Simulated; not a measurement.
# Band gap of Ga2Se3 (Cc) from density functionals to GW

Aim: the gap of Ga2Se3 (Cc) at several levels of theory on one structure, with the time that each takes.

Main program and level: unnamed code; density functionals, hybrids and G0W0, plane waves, PAW.

## 1. Starting point

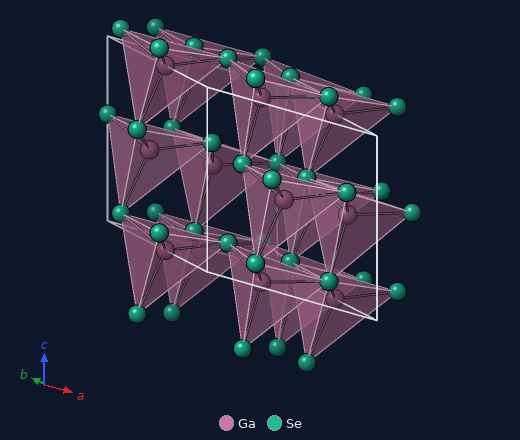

The starting structure, seen slightly off an axis (gallium pink, selenium teal). This picture shows the conventional cell, with its axes. Some periodic images of atoms are drawn too.

The cell and positions come from the Crystallography Open Database and are kept as given unless a step says otherwise.

The logs state that the PAW files were generated under PBE.

## 2. LDA on the 4×4×4 mesh

Levels along a band path and on the mesh show where this functional puts the band edges.

This step: DFT, LDA, plane waves, PAW; PAW set soft_1.

Input file input.yaml:

```yaml
crystal:
  lattice:
    - [3.33, -5.825, 0.0]
    - [3.33, 5.825, 0.0]
    - [-2.0713146338, 0.0, 6.3297121331]
  atoms:
    - { symbol: Ga, position: [0.2131, 0.7267, 0.9967] }
    - { symbol: Ga, position: [0.7267, 0.2131, 0.4967] }
    - { symbol: Ga, position: [0.5798, 0.4202, 0.0] }
    - { symbol: Ga, position: [0.4202, 0.5798, 0.5] }
    - { symbol: Se, position: [0.6161, 0.1017, 0.1073] }
    - { symbol: Se, position: [0.1017, 0.6161, 0.6073] }
    - { symbol: Se, position: [0.2504, 0.414, 0.1116] }
    - { symbol: Se, position: [0.414, 0.2504, 0.6116] }
    - { symbol: Se, position: [0.9481, 0.7895, 0.1368] }
    - { symbol: Se, position: [0.7895, 0.9481, 0.6368] }
kpoints:
  mp_grid: { grid: [4, 4, 4] }
  band_path:
    path:
      - [[0.0, 0.0, 0.0], [-0.5, 0.5, 0.0], [-0.5, 0.5, 0.5], [0.0, 0.0, 0.5], [0.0, 0.0, 0.0]]
      - [[-0.5, 0.0, 0.5], [0.0, 0.0, 0.0], [-0.5, 0.0, 0.0]]
    npoints: 10
hamiltonian:
  xc: lda
  pseudopotentials: { kind: paw, paw: { folder: soft_1 }, xc_functional: pbe }
scf:
  occupations: { method: fermi_dirac, width: 0.02 }
  n_extra_bands: 7
output:
  eigenvalues: true
  write_density: true
  write_potential: true
  elf: true
  volumetric_format: npy
```

Run with:

```console
$ dft run input.yaml --threads 3 --pin off --max-ram 92160MiB --backend cuda --events-out ev --progress --plain --runs-dir out --devices 1 --max-vram 13GiB
```

Numbers of over 12 decimals in the logs are rounded to 6 here.

Output:

```text
scf.n_extra_bands = 7 over 74 filled bands (N_el = 148.0): the run solves 81 bands
GPUs: using 1 of 1 available (devices: 1).
Engine: dft, x86_64-unknown-linux-gnu
Pseudopotentials: kind: paw
Pseudopotential: Ga, paw, valence charge 13, recommended cutoff 420 eV (normal), soft_1/Ga.paw
Pseudopotential: Se, paw, valence charge 16, recommended cutoff 420 eV (normal), soft_1/Se.paw
Functional definition: SPW92
  exchange = slater_x
  correlation = pw_c
device memory: the entry about to start is reckoned to put 6.0 GiB on a device that reports 29.5 GiB free (of which the cap on the GPU budget leaves the run 13.0 GiB)
GPU FFT provider: cuFFT
GPU libraries: cuBLAS 13.8.2, cuFFT 12.4.0, cuSOLVER 12.3.4
Crystal: 10 atoms, lattice volume = 245.558 Å³
Basis set: ecut = 420 eV, 4803 PW (Γ)
Bands: 81, of which v1, the nominal top of the filled ones, is band 74 counted from 1 (73 counted from 0)
Symmetry: 2 space group operations
Space group: Cc (ITA 9), of the structure as read, at distance tolerance 6.3e-5 Å
k-points: 24 of 64 (time reversal used)
Non-local potential: Ga, projectors of the file, l = 0: 2, l = 1: 2, l = 2: 3, l = 3: 1
Non-local potential: Se, projectors of the file, l = 0: 2, l = 1: 2, l = 2: 3, l = 3: 1
PAW form: soft (Blöchl's): semilocal exchange-correlation on the pseudo side does not see the compensation charge
PAW frozen core: Ga, regenerated for the run's functional, and the local potential with it (the file was generated under x = pbe(κ = 0.804, μ = 0.219515), c = pbe(β = 0.066725))
PAW frozen core: Se, regenerated for the run's functional, and the local potential with it (the file was generated under x = pbe(κ = 0.804, μ = 0.219515), c = pbe(β = 0.066725))
PAW one-centre angular grid: Ga, 590 points (default); XC on 64 Gauss nodes
PAW one-centre angular grid: Se, 590 points (default); XC on 64 Gauss nodes
Initial density: superposition of atomic densities (chi_scale 0.1, normalization cell, long waves kept (reshape's long-wave potential 0.06 eV rms))
Initial wavefunctions: pseudopotential atomic-orbital guess
GPU buffer pool allocated for 91125 grid points (all kernels)
GPU transforms: local potential and band sums: pruned to the plane-wave sphere, on 45×45×45
Functional: x = slater, c = lda
SCF iter   1: F=—  HF=-47135.290542 eV  |F-HF|=—  |Δ(HF+E_count)|=         —  Δρ=5.36e-2  dr2=6.35e0  ethr=3.10e-3  ⟨swp⟩=6.0  Hψ=7257  notcnv=0
preconditioner: auto → Resta (q_TF=auto, 2.508 Å⁻¹)  ε∞=3.6  [insulator: Δε(μ)=0.953 eV  Ē_g=13.818 eV  σ=0.020 eV  W_gap=1.00  n_scr=64 (ndim 8)  ℏωp=22.2 eV  f_vac=0.016  D(μ)=0.00/eV (n_scr^D=0)  ε∞_Penn≈3.6]
SCF iter   2: F=—  HF=-47133.496405 eV  |F-HF|=—  |Δ(HF+E_count)|=    1.79e0  Δρ=2.25e-2  dr2=9.84e-1  ethr=3.10e-3  ⟨swp⟩=2.7  Hψ=3582  notcnv=0  defer=54
SCF iter   3: F=—  HF=-47133.023174 eV  |F-HF|=—  |Δ(HF+E_count)|=   4.73e-1  Δρ=9.65e-3  dr2=1.87e-1  ethr=6.65e-4  ⟨swp⟩=2.2  Hψ=3066  notcnv=0  defer=54
SCF iter   4: F=—  HF=-47132.925729 eV  |F-HF|=—  |Δ(HF+E_count)|=   9.74e-2  Δρ=2.19e-3  dr2=1.40e-2  ethr=1.27e-4  ⟨swp⟩=3.0  Hψ=3164  notcnv=0  defer=54
SCF iter   5: F=—  HF=-47132.929866 eV  |F-HF|=—  |Δ(HF+E_count)|=   4.14e-3  Δρ=5.95e-4  dr2=1.36e-3  ethr=9.45e-6  ⟨swp⟩=2.0  Hψ=3060  notcnv=0  defer=54
SCF iter   6: F=—  HF=-47132.929129 eV  |F-HF|=—  |Δ(HF+E_count)|=   7.37e-4  Δρ=1.65e-4  dr2=9.92e-5  ethr=9.20e-7  ⟨swp⟩=2.0  Hψ=3666  notcnv=0  defer=54
SCF iter   7: F=—  HF=-47132.929482 eV  |F-HF|=—  |Δ(HF+E_count)|=   3.52e-4  Δρ=7.75e-5  dr2=1.31e-5  ethr=6.70e-8  ⟨swp⟩=2.0  Hψ=3720  notcnv=0  defer=54
SCF iter   8: F=—  HF=-47132.929498 eV  |F-HF|=—  |Δ(HF+E_count)|=   1.59e-5  Δρ=2.18e-5  dr2=1.76e-6  ethr=8.86e-9  ⟨swp⟩=2.0  Hψ=3666  notcnv=0  defer=54
SCF iter   9: F=—  HF=-47132.929497 eV  |F-HF|=—  |Δ(HF+E_count)|=   3.68e-7  Δρ=8.81e-6  dr2=1.78e-7  ethr=1.19e-9  ⟨swp⟩=2.0  Hψ=3186  notcnv=0  defer=54
SCF iter  10: F=-47132.929497 eV  HF=-47132.929497 eV  |F-HF|=1.38e-9  |Δ(HF+E_count)|=   7.21e-8  Δρ=3.07e-6  dr2=2.28e-8  ethr=6.76e-11  ⟨swp⟩=9.0  Hψ=7694  notcnv=0
SCF 1 converged in 10 iterations: F = -47132.929497 eV  dr2 = 2.28e-8
[...]
device memory: the entry about to start is reckoned to put 4.5 GiB on a device that reports 33.3 GiB free (of which the cap on the GPU budget leaves the run 13.0 GiB)
NSCF: frozen V_eff on 62 k-points
SCF converged after 10 iterations
Free energy (F): -47132.929497 eV
Harris-Foulkes:  -47132.929497 eV  (|F-HF|=1.38e-9)
Internal energy: -47132.929497 eV  (E = F + TS)
E sigma→0 (E₀):  -47132.929497 eV
Fermi energy:    7.001751 eV
--- Per-component energies (eV) ---
  E_band       = -2749.661617
  E_kinetic    = 1113.720256
  E_local      = -23001.659804  (includes V_loc(G=0)·N_el)
  E_nonlocal   = -2465.457899
  E_hartree    = 12591.250381
  E_xc         = -758.739600
  E_vxc        = -766.409327  (∫ρ·V_xc dr)
  E_paw        = -19940.422722  (= ΣΔE_a)
  E_vpaw       = -2812.357775  (= ΣTr[D̂ρ^β])
  E_aug_tail   = -0.003135  (compensation charges beyond the density's cutoff)
  E_ewald      = -14691.835058
  E_core_change = 20.218085  (= ΣΔE_core)
  E_smearing   = -0.000000  (= −TS)
  E_closure    = -0.000000  (closes the sum)
  Σ components = -47132.929497   (vs F -47132.929497, Δ=0.00e0)
--- Band table (eV; the first three rows and the last of 24) ---
  k-point 0: bands = [... 70 lower, 5.5220, 5.9975, 6.3192, 6.5066, 7.4963, 8.1118, 8.9079, 9.3701, ... 3 higher]
  k-point 1: bands = [... 70 lower, 5.4900, 5.6575, 6.0953, 6.2434, 8.2809, 8.3312, 9.0861, 9.3820, ... 3 higher]
  k-point 2: bands = [... 70 lower, 5.5654, 5.5654, 6.0936, 6.0936, 8.5299, 8.5299, 9.1756, 9.1756, ... 3 higher]
  k-point 23: bands = [... 70 lower, 4.7538, 4.7538, 5.6496, 5.6496, 9.0527, 9.0527, 9.2351, 9.2351, ... 3 higher]
```

Wall time 8.1 s (1 × NVIDIA H100 80GB HBM3 (shared by 6 runs) with 3 threads of AMD EPYC 7R13 (Zen 3), shared host); peak memory 1.1 GiB; 13 s of CPU time.

This step gave:

- filled bands: 74
- gap: 0.9896 eV
- valence top at: Γ
- conduction bottom at: Γ
- least direct gap: 0.9896 eV

Over mesh and path the gap is 0.990 eV, direct, at k = Γ.

## 3. LDA+SOC on the 4×4×4 mesh

This run has two-component orbitals with spin-orbit coupling.

This step: DFT, LDA with spin-orbit coupling, plane waves, PAW; PAW set soft_1.

input.yaml, as its differences from that of step 2:

```diff
@@ -20,16 +20,19 @@
     path:
-      - [[0.0, 0.0, 0.0], [-0.5, 0.5, 0.0], [-0.5, 0.5, 0.5], [0.0, 0.0, 0.5], [0.0, 0.0, 0.0]]
-      - [[-0.5, 0.0, 0.5], [0.0, 0.0, 0.0], [-0.5, 0.0, 0.0]]
-    npoints: 10
+      - [0.0, 0.0, 0.0]
+      - [-0.5, 0.5, 0.0]
+      - [-0.5, 0.5, 0.5]
+      - [0.0, 0.0, 0.5]
+      - [-0.5, 0.0, 0.5]
+      - [-0.5, 0.0, 0.0]
+    npoints: 1
 hamiltonian:
   xc: lda
-  pseudopotentials: { kind: paw, paw: { folder: soft_1 }, xc_functional: pbe }
+  pseudopotentials: { kind: paw_fr, paw: { folder: soft_1 }, xc_functional: pbe }
 scf:
   occupations: { method: fermi_dirac, width: 0.02 }
-  n_extra_bands: 7
+  n_extra_bands: 14
+magnetization:
+  noncollinear: true
+  spin_orbit: true
 output:
   eigenvalues: true
-  write_density: true
-  write_potential: true
-  elf: true
-  volumetric_format: npy
```

Output:

```text
[...]
GPUs: using 1 of 1 available (devices: 1).
[...]
non-collinear run that drives no moment, with spin-orbit: no starting moment large enough to seed its density (crystal.atoms[].spin), no starting occupations that ask for one, no magnetisation constraint and no magnetic field, so the semilocal B_xc is pinned to zero
[...]
GPU FFT provider: cuFFT
GPU libraries: cuBLAS 13.8.2, cuFFT 12.4.0, cuSOLVER 12.3.4
Crystal: 10 atoms, lattice volume = 245.558 Å³
Basis set: ecut = 420 eV, 4803 PW (Γ)
Bands: 162, of which v1, the nominal top of the filled ones, is band 148 counted from 1 (147 counted from 0)
Symmetry: 2 space group operations + 2 with time reversal
[...]
k-points: 24 of 64 (time reversal used)
Projection manifold: j_resolved (fully-relativistic pseudo-atomic orbitals)
[...]
GPU buffer pool allocated for 91125 grid points (all kernels)
[...]
site 5: m = (+0.0000, +0.0000, +0.0000) μB, |m| = 0.0000 μB  (R = 1.02 Å)
  site 6: m = (+0.0000, +0.0000, +0.0000) μB, |m| = 0.0000 μB  (R = 1.00 Å)
  site 7: m = (+0.0000, +0.0000, +0.0000) μB, |m| = 0.0000 μB  (R = 1.00 Å)
  site 8: m = (+0.0000, +0.0000, +0.0000) μB, |m| = 0.0000 μB  (R = 0.96 Å)
  site 9: m = (+0.0000, +0.0000, +0.0000) μB, |m| = 0.0000 μB  (R = 0.96 Å)
Free energy (F): -47134.140872 eV
[...]
Internal energy: -47134.140872 eV  (E = F + TS)
E sigma→0 (E₀):  -47134.140872 eV
Fermi energy:    7.028947 eV
[...]
--- Band table (eV; the first three rows and the last of 24) ---
  k-point 0: bands = [... 144 lower, 6.3448, 6.3448, 6.5621, 6.5621, 7.4956, 7.4956, 8.1122, 8.1122, ... 10 higher]
  k-point 1: bands = [... 144 lower, 6.0658, 6.1046, 6.2796, 6.2881, 8.2698, 8.2835, 8.3317, 8.3410, ... 10 higher]
  k-point 2: bands = [... 144 lower, 6.1044, 6.1044, 6.1211, 6.1211, 8.5236, 8.5236, 8.5319, 8.5319, ... 10 higher]
  k-point 23: bands = [... 144 lower, 5.6351, 5.6351, 5.6664, 5.6664, 9.0154, 9.0154, 9.0682, 9.0682, ... 10 higher]
[key lines of the parts left out:]
SCF converged after 10 iterations
Magnetization: |M| = 0.0000 μB,  M = (+0.0000, +0.0000, +0.0000) μB
```

Run time: 12 s. Hardware: 1 × NVIDIA H100 80GB HBM3 (shared by 6 runs) with 3 threads; peak memory 1.2 GiB; 23 s of CPU time.

This step gave:

```
gap                  : 0.9335 eV
valence top at       : Γ
conduction bottom at : Γ
least direct gap     : 0.9335 eV
```

Over mesh and listed points the gap is 0.934 eV, direct, at k = Γ. LDA+SOC against LDA: 0.934 − 0.990 = −0.056 eV, with the same mesh, set of files (read in its fully relativistic form for the spin-orbit run) and cutoff, and both edges at the same k points. The spin-orbit run sees mesh and listed points alone, so its gap is an upper bound: the coupling can move an edge off these points, the more so as this crystal has no centre of inversion, and the change over the zone, its sign included where it is small, is not known.

## 4. HSE06 on the 4×4×2 mesh

HSE06 mixes in a quarter of exact exchange at short range.

This step: DFT, HSE06, plane waves, PAW; PAW set soft_1.

input.yaml, as its differences from that of step 3:

```diff
@@ -17,3 +17,3 @@
 kpoints:
-  mp_grid: { grid: [4, 4, 4] }
+  mp_grid: { grid: [4, 4, 2] }
   band_path:
@@ -28,10 +28,7 @@
 hamiltonian:
-  xc: lda
-  pseudopotentials: { kind: paw_fr, paw: { folder: soft_1 }, xc_functional: pbe }
+  xc: hse06
+  pseudopotentials: { kind: paw, paw: { folder: soft_1 } }
 scf:
-  occupations: { method: fermi_dirac, width: 0.02 }
-  n_extra_bands: 14
-magnetization:
-  noncollinear: true
-  spin_orbit: true
+  occupations: { method: fixed }
+  n_extra_bands: 7
 output:
```

Output:

```text
[...]
GPUs: using 1 of 1 available (devices: 1).
[...]
davidson cushion auto → on  (no smearing: the cushion is to keep the highest requested band from converging to the state above it; pin scf.eigensolver.cushion to override)
[...]
GPU FFT provider: cuFFT
GPU libraries: cuBLAS 13.8.2, cuFFT 12.4.0, cuSOLVER 12.3.4
Crystal: 10 atoms, lattice volume = 245.558 Å³
Basis set: ecut = 420 eV, 4803 PW (Γ)
[...]
Fermi energy:    6.233012 eV
[...]
--- Band table (eV; the first three rows and the last of 14) ---
  k-point 0: bands = [... 70 lower, 5.1924, 5.7346, 6.0482, 6.2330, 8.3665, 8.9378, 9.6754, 10.1891, ... 3 higher]
  k-point 1: bands = [... 70 lower, 5.2585, 5.2585, 5.7993, 5.7993, 9.3980, 9.3980, 9.9517, 9.9517, ... 3 higher]
  k-point 2: bands = [... 70 lower, 4.6594, 4.9374, 5.6730, 6.1310, 9.3092, 9.8390, 10.2631, 10.4147, ... 3 higher]
  k-point 13: bands = [... 70 lower, 4.3896, 4.3896, 5.3279, 5.3279, 9.8633, 9.8633, 10.0419, 10.0419, ... 3 higher]
[key lines of the parts left out:]
Free energy (F): -47963.736254 eV
```

Wall time 50 s (1 × NVIDIA H100 80GB HBM3 (shared by 6 runs) with 3 threads); peak memory 1.8 GiB.

This step gave:

| Item | Value |
| --- | --- |
| gap | 2.133 eV |
| valence top at | Γ |
| conduction bottom at | Γ |
| least direct gap | 2.133 eV |
| exact-exchange fraction | 0.25 |

Over mesh and listed points the gap is 2.133 eV, direct, at k = Γ. HSE06 against LDA: 2.133 − 0.990 = +1.143 eV. The runs also differ in mesh (4×4×4 and 4×4×2), so how much of this comes from the functional alone is not known.

## 5. PBE0 on the 4×4×2 mesh

PBE0 mixes in a quarter of exact exchange at all distances.

This step: DFT, PBE0, plane waves, PAW; PAW set soft_1.

input.yaml, as its differences from that of step 4:

```diff
@@ -28,3 +28,3 @@
 hamiltonian:
-  xc: hse06
+  xc: pbe0
   pseudopotentials: { kind: paw, paw: { folder: soft_1 } }
@@ -35 +35,5 @@
   eigenvalues: true
+  write_density: true
+  write_potential: true
+  elf: true
+  volumetric_format: npy
```

Output:

```text
[...]
GPUs: using 1 of 1 available (devices: 1).
[...]
GPU FFT provider: cuFFT
GPU libraries: cuBLAS 13.8.2, cuFFT 12.4.0, cuSOLVER 12.3.4
Crystal: 10 atoms, lattice volume = 245.558 Å³
Basis set: ecut = 420 eV, 4803 PW (Γ)
Bands: 81, of which v1, the nominal top of the filled ones, is band 74 counted from 1 (73 counted from 0)
Symmetry: 2 space group operations
[...]
k-points: 14 of 32 (time reversal used)
[...]
Fermi energy:    5.872568 eV
[...]
--- Band table (eV; the first three rows and the last of 14) ---
  k-point 0: bands = [... 70 lower, 4.8298, 5.3900, 5.7016, 5.8726, 8.6581, 9.2548, 10.0120, 10.5327, ... 3 higher]
  k-point 1: bands = [... 70 lower, 4.9011, 4.9011, 5.4383, 5.4383, 9.7196, 9.7196, 10.2961, 10.2961, ... 3 higher]
  k-point 2: bands = [... 70 lower, 4.2840, 4.5692, 5.3138, 5.7678, 9.6315, 10.1793, 10.6149, 10.7680, ... 3 higher]
  k-point 13: bands = [... 70 lower, 4.0096, 4.0096, 4.9481, 4.9481, 10.2027, 10.2027, 10.3901, 10.3901, ... 3 higher]
[key lines of the parts left out:]
Free energy (F): -47963.500003 eV
```

Wall time 41 s (1 × NVIDIA H100 80GB HBM3 (shared by 6 runs) with 3 threads); peak memory 1.8 GiB.

Numbers from this step:

| Quantity | Value |
| --- | --- |
| gap | 2.786 eV |
| valence top at | Γ |
| conduction bottom at | Γ |
| least direct gap | 2.786 eV |
| exact-exchange fraction | 0.25 |

Over mesh and listed points the gap is 2.786 eV, direct, at k = Γ. PBE0 against HSE06: 2.786 − 2.133 = +0.653 eV, with the same mesh, files and cutoff, and both edges at the same k points.

## 6. G0W0@LDA, 4×4×2 mesh, 1024 empty bands, screening to 150 eV, PAW set soft_1 files

G0W0 replaces the xc potential by a self-energy built once from the orbitals of the start. Levels are corrected in the window of bands that the input names, at points of the mesh.

This step: G0W0 on LDA, plane waves, PAW; PAW set soft_1.

input.yaml, as its differences from that of step 5:

```diff
@@ -18,22 +18,12 @@
   mp_grid: { grid: [4, 4, 2] }
-  band_path:
-    path:
-      - [0.0, 0.0, 0.0]
-      - [-0.5, 0.5, 0.0]
-      - [-0.5, 0.5, 0.5]
-      - [0.0, 0.0, 0.5]
-      - [-0.5, 0.0, 0.5]
-      - [-0.5, 0.0, 0.0]
-    npoints: 1
 hamiltonian:
-  xc: pbe0
-  pseudopotentials: { kind: paw, paw: { folder: soft_1 } }
+  xc: lda
+  pseudopotentials: { kind: paw, paw: { folder: soft_1 }, xc_functional: pbe }
 scf:
   occupations: { method: fixed }
-  n_extra_bands: 7
-output:
-  eigenvalues: true
-  write_density: true
-  write_potential: true
-  elf: true
-  volumetric_format: npy
+gw:
+  n_empty_bands: 1024
+  ecut_chi: 150.0
+  qp_bands: [v3, c3]
+  qp_kpoints: band_edges
+  screening: { model: contour_deformation }
```

Output:

```text
GPUs: using 1 of 1 available (devices: 1).
[...]
GPU FFT provider: cuFFT
GPU libraries: cuBLAS 13.8.2, cuFFT 12.4.0, cuSOLVER 12.3.4
Crystal: 10 atoms, lattice volume = 245.558 Å³
Basis set: ecut = 420 eV, 4803 PW (Γ)
Bands: 89, of which v1, the nominal top of the filled ones, is band 74 counted from 1 (73 counted from 0)
Symmetry: 2 space group operations
[...]
k-points: 14 of 32 (time reversal used)
[...]
1    73      6.0955   -17.6461     1.7697   -15.3375  0.7348     5.5442     5.5565  root
[...]
12    74      6.3456   -17.7341     1.8068   -15.3783  0.7343     5.7839     5.7965  root
    12    75      8.0599   -10.3196    -3.8240   -14.6675  0.7683     8.5929     8.5837  root
    12    76      8.3221    -8.9555    -3.8813   -13.2724  0.7700     8.7638     8.7577  root
    12    77      8.6438    -7.3570    -3.8238   -11.5217  0.7791     8.9881     8.9847  root
[key lines of the parts left out:]
SCF converged after 10 iterations
Free energy (F): -47132.901070 eV
Fermi energy:    6.512024 eV
```

It took 2.2 min on 1 × NVIDIA H100 80GB HBM3 (shared by 6 runs) with 3 threads; peak memory 4.9 GiB; 3.6 min of CPU time.

This step gave:

```
bands summed                                    : 1098
RPA ε∞ on this mesh (eigenvalues)               : 8.689, 9.213, 11.66
plane waves in the screening matrix             : 1033
G0W0 gap over the corrected points              : 2.046 eV
k of the valence top                            : 0, 0, 0
k of the conduction bottom                      : 0, 0, 0
starting gap on the mesh                        : 0.9838 eV
Z at the valence top                            : 0.7374
Z at the conduction bottom                      : 0.7719
least direct G0W0 gap over the corrected points : 2.046 eV
```

Over 10 of 14 irreducible mesh points the G0W0 gap is 2.046 eV, direct, at k = Γ. The LDA gap of this run on the mesh is 0.984 eV. The two states that bound the G0W0 gap lie that far apart at the start, so the correction of the gap is 2.046 − 0.984 = +1.062 eV.

[end of part 1 of 2]

[Paths, hosts, dates, memory and timing lines, banners, echoed tables and standing remarks are left out of the program output.]

[Logs are printed without paths, hosts, clocks, repeated set-up lines and the standing remarks that a program may print on its own settings, such as how far it seeks lower states.]

[Runs of the session that timed out or met a known fault of the program may be left out.]

[Cells called generated may have been cut or substituted from an entry of the Crystallography Open Database or the Materials Project.]

[Hosts, paths, dates, database ids (printed as entryN), source tags and the programs' standing remarks are cut or masked in the printed files.]

[Where an RPA ε∞ is given, it is that of the G0W0 mesh and is not shown converged in it. Names of k-points follow the symmetry that the program found, which can be lower than the space group named. Band edges on a path are those of the sampled points; other points can move an edge, and change direct to indirect where valleys lie close.]

[Hybrid gaps are those of their k-mesh and are not shown converged in it.]
